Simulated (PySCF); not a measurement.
# CHS (thioformyl radical): UM06-2X/STO-6G

What is the energy change on altering one bond length of CHS (thioformyl radical) at UM06-2X/STO-6G? Input form: a Python script.

The calculation is run with PySCF 2.14.0.

8 further runs of the same task are left out: 8 set aside as unsound or not needed.

## (1) The structure to begin with

The species is CHS (3 atoms), meant as a doublet with charge 0. As SMILES, `[CH]=S`. The shape is that of a GFN2-xTB optimisation.

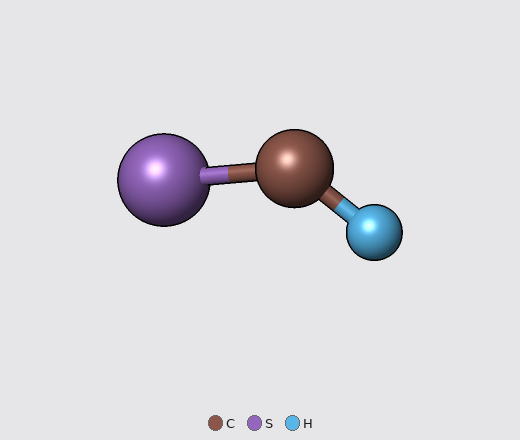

Viewed from a chosen angle; carbon brown, sulfur purple, hydrogen blue.

## (2) A single-point energy at UM06-2X/STO-6G

The input, job.py:

```python
from pyscf import gto, dft

molecule = gto.M(
    atom='''
C     -0.162530     0.369280    -0.045900
S      1.131220    -0.233320     0.594460
H     -0.968690    -0.135960    -0.548560
''',
    verbose=4,
    spin=1,
    max_memory=1860,
    basis='sto-6g',
)

mf = dft.UKS(molecule, xc='m06-2x')
mf.conv_tol = 1e-10
mf.grids.level = 5
mf.kernel()
if not mf.converged:
    mf = mf.newton().run(mf.mo_coeff, mf.mo_occ)

e_tot = mf.e_tot
print('E = %.10f Eh' % e_tot)
```

Run with:

```console
$ OMP_NUM_THREADS=1 python job.py
```

The log of the run:

```text
PySCF version 2.14.0

[INPUT] num. atoms = 3
[INPUT] num. electrons = 23
[INPUT] charge = 0
[INPUT] spin (= nelec alpha-beta = 2S) = 1
[INPUT] symmetry False subgroup None
[INPUT] Mole.unit = angstrom
[INPUT] Symbol           X                Y                Z      unit          X                Y                Z       unit  Magmom
[INPUT]  1 C     -0.162530000000   0.369280000000  -0.045900000000 AA   -0.307137187026   0.697838063279  -0.086738429118 Bohr   0.0
[INPUT]  2 S      1.131220000000  -0.233320000000   0.594460000000 AA    2.137695986630  -0.440910899384   1.123366592009 Bohr   0.0
[INPUT]  3 H     -0.968690000000  -0.135960000000  -0.548560000000 AA   -1.830558799605  -0.256927163896  -1.036628162891 Bohr   0.0

nuclear repulsion = 38.964786289071
number of shells = 9
number of NR pGTOs = 90
number of NR cGTOs = 15
basis = sto-6g
ecp = {}

******** <class 'pyscf.dft.uks.UKS'> ********
method = UKS
initial guess = minao
damping factor = 0
level_shift factor = 0
DIIS = <class 'pyscf.scf.diis.CDIIS'>
diis_start_cycle = 1
diis_space = 8
diis_damp = 0
SCF conv_tol = 1e-10
SCF conv_tol_grad = None
SCF max_cycles = 50
direct_scf = True
direct_scf_tol = 1e-13
number electrons alpha = 12  beta = 11
XC library pyscf.dft.libxc version 7.0.0
    S. Lehtola, C. Steigemann, M. J.T. Oliveira, and M. A.L. Marques.,  SoftwareX 7, 1–5 (2018)
XC functionals = m06-2x
    Y. Zhao and D. G. Truhlar.,  Theor. Chem. Acc. 120, 215 (2008)
    Y. Zhao and D. G. Truhlar.,  Theor. Chem. Acc. 120, 215 (2008)
radial grids:
    Treutler-Ahlrichs [JCP 102, 346 (1995); DOI:10.1063/1.469408] (M4) radial grids

becke partition: Becke, JCP 88, 2547 (1988); DOI:10.1063/1.454033
pruning grids: <function nwchem_prune>
grids dens level: 5
symmetrized grids: False
atomic radii adjust function: <function treutler_atomic_radii_adjust>
small_rho_cutoff = 0
Set gradient conv threshold to 1e-05
tot grids = 109568
init E= -435.230891626184
[... the frontier-level lines of each cycle are left out ...]


cycle= 1 E= -435.207044361722  delta_E= 0.0238  |g|= 0.158  |ddm|=  1.8
cycle= 2 E= -435.17323244411  delta_E= 0.0338  |g|= 0.289  |ddm|= 0.583
cycle= 3 E= -435.228941516154  delta_E= -0.0557  |g|= 0.0135  |ddm|= 0.37
cycle= 4 E= -435.229328695869  delta_E= -0.000387  |g|= 0.00603  |ddm|= 0.0428
cycle= 5 E= -435.229496527722  delta_E= -0.000168  |g|= 0.00344  |ddm|= 0.032
cycle= 6 E= -435.229595669495  delta_E= -9.91e-05  |g|= 0.00141  |ddm|= 0.0348
cycle= 7 E= -435.229614908319  delta_E= -1.92e-05  |g|= 0.000416  |ddm|= 0.0188
cycle= 8 E= -435.229616171927  delta_E= -1.26e-06  |g|= 8.26e-05  |ddm|= 0.00493
cycle= 9 E= -435.229616195962  delta_E= -2.4e-08  |g|= 2.08e-05  |ddm|= 0.000541
cycle= 10 E= -435.229616196682  delta_E= -7.2e-10  |g|= 3.93e-06  |ddm|= 8.77e-05
cycle= 11 E= -435.229616196694  delta_E= -1.18e-11  |g|= 7.35e-07  |ddm|= 5.71e-06
Extra cycle  E= -435.229616196694  delta_E= -1.14e-13  |g|= 8.82e-07  |ddm|= 2.45e-06
converged SCF energy = -435.229616196694  <S^2> = 0.76091046  2S+1 = 2.0108809
E = -435.2296161967 Eh
```

It took 4.5 s on 1 thread of Arm Neoverse V1, shared host; peak memory 0.19 GiB.

## (3) The distorted shape at the same level

The input, input.py:

```python
from pyscf import gto, dft

molecule = gto.M(
    atom='''
C    0.804897   0.975590   0.557314
S    2.098647   0.372990   1.197674
H   -0.968690  -0.135960  -0.548560
''',
    charge=0,
    spin=1,
    max_memory=1860,
    basis='sto-6g',
    verbose=3,
)

calc0 = dft.UKS(molecule, xc='m06-2x')
calc0.conv_tol = 1e-10
calc0.grids.level = 5
calc0.kernel()
if not calc0.converged:
    calc0 = calc0.newton().run(calc0.mo_coeff, calc0.mo_occ)

etot = calc0.e_tot
print('E = %.10f Eh' % etot)
```

Run with:

```console
$ OMP_NUM_THREADS=1 python input.py
```

The log of the run:

```text
WARN: HOMO -0.13605986163072 >= LUMO -0.136059861630721

converged SCF energy = -435.114054078342  <S^2> = 0.75483303  2S+1 = 2.0048272
E = -435.1140540783 Eh
```

Wall time 5.1 s (1 thread of Arm Neoverse V1, shared host); peak memory 0.19 GiB.

## (4) What came out

Level: UM06-2X/STO-6G.

```
                                                         quantity          value
                                        first shape: total energy  -435.22962 Eh
                                       first shape: dipole moment         0.77 D
                  first shape: HOMO energy (highest over α and β)       -3.81 eV
                   first shape: LUMO energy (lowest over α and β)        2.47 eV
                                                first shape: ⟨S²⟩          0.761
                                    distorted shape: total energy  -435.11405 Eh
                                   distorted shape: dipole moment         1.36 D
              distorted shape: HOMO energy (highest over α and β)       -6.18 eV
               distorted shape: LUMO energy (lowest over α and β)        2.50 eV
                                            distorted shape: ⟨S²⟩          0.755
energy change with the C1–H3 bond stretched from 1.076 to 2.367 Å       3.145 eV
```

With the C1–H3 bond stretched from 1.076 to 2.367 Å the energy rises by 3.14 eV (73 kcal/mol). The first shape isn't relaxed at this level, so the change isn't measured from a minimum. The minimal basis adds a large error of its own. Mulliken charges (first shape) run from -0.24 on C1 to +0.17 on S2; they depend strongly on the basis.
